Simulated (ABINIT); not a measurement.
A series of runs on TiO2 (Rutile).

```
Ti O
1.0
     4.59220    0.00000    0.00000
     0.00000    4.59220    0.00000
     0.00000    0.00000    2.95740
Ti O
2 4
Direct
  0.00000 0.00000 0.00000
  0.50000 0.50000 0.50000
  0.30496 0.30496 0.00000
  0.19504 0.80496 0.50000
  0.69504 0.69504 0.00000
  0.80496 0.19504 0.50000
```

The cell and positions come from the Crystallography Open Database and are kept as given unless a step says otherwise.

Binding of the lowest exciton below the direct gap on several meshes. The term is the screened Coulomb energy of one cell of the mesh. Program: ABINIT 10.8.3.

```
   run  mesh cell's Coulomb term (eV)  binding (eV)
8×8×14                         0.1198         0.137
6×6×10                         0.1624         0.174
 6×6×8                         0.1749         0.186
 4×4×6                         0.2523         0.253
 4×4×4                         0.2888         0.268
```

Fit the values against the mesh cell's Coulomb term by a straight line and predict the withheld run, 8×8×12 (mesh cell's Coulomb term = 0.1262). How good is the prediction?

Least squares: the means are x = 0.1997 and y = 0.203 eV; Σ(x − x̄)(y − ȳ) = 0.0152 and Σ(x − x̄)² = 0.01909, so the slope is 0.7961.

binding: 0.044 +0.7961 x eV, with an r.m.s. residual of 0.005 eV. It predicts 0.145 eV; the run gave 0.143 eV, a miss of −0.002 eV, 2 % of the range of the series. The prediction is good.

With all rows in place the slope between neighbours lies between +0.4004 and +1.019, so the series is no line and its intercept is not to be trusted; the two rows nearest to it give 0.014 eV.

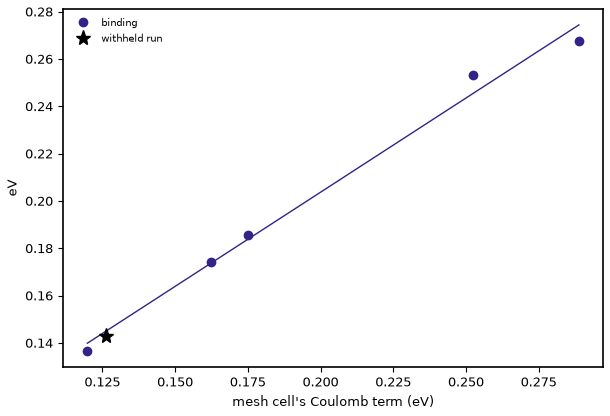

The fit and the withheld run.

The binding follows the mesh's own term while the mesh is too coarse to resolve the exciton, and levels off only beyond that, so no converged binding can be read from this line.

Limits: not at the basis limit; coarse k mesh.

Wall times in the study that this comes from, which may hold more runs than are used here (ABINIT, LDA, TiO2, 6 atoms, cutoff 38 Ha), all on 4 MPI ranks of Arm Neoverse V1, shared host:

| run | k-mesh | bands | empty bands | screening cutoff | wall time |
| --- | --- | --- | --- | --- | --- |
| SCF | 4×4×8 | – | – | – | 72 s |
| states at fixed density | 4×4×4 | 106 | – | – | 72 s |
| BSE | 4×4×4 | 25 | 1 | 3 Ha | 5.5 s |
| states at fixed density | 4×4×6 | 36 | – | – | 23 s |
| BSE | 4×4×6 | 25 | 1 | 3 Ha | 7.1 s |
| states at fixed density | 6×6×8 | 36 | – | – | 49 s |
| BSE | 6×6×8 | 25 | 1 | 3 Ha | 20 s |
| states at fixed density | 6×6×10 | 36 | – | – | 57 s |
| BSE | 6×6×10 | 25 | 1 | 3 Ha | 32 s |
| states at fixed density | 8×8×12 | 36 | – | – | 1.7 min |
| BSE | 8×8×12 | 25 | 1 | 3 Ha | 98 s |
| states at fixed density | 8×8×14 | 36 | – | – | 1.8 min |
| BSE | 8×8×14 | 25 | 1 | 3 Ha | 2.2 min |

Each time is that of one step. Some steps read the files of earlier runs, which need not all be listed here.

[Paths, hosts, dates, memory and timing lines, banners, echoed tables and standing remarks are left out of the program output.]

[Logs are printed without paths, hosts, clocks, repeated set-up lines and the standing remarks that a program may print on its own settings, such as how far it seeks lower states.]

[Runs of the session that timed out or met a known fault of the program may be left out.]

[Hosts, paths, dates, database ids (printed as entryN), source tags and the programs' standing remarks are cut or masked in the printed files.]

[G0W0 gaps are taken among the corrected bands and points alone; a level outside them can change the order at an edge.]

[Where the unnamed code stands beside ABINIT at settings called matched, ABINIT's density can come from a denser mesh and the files from another edition; pairs whose starting gaps differed by over 0.03 eV were left out, so agreement reads better than it is.]
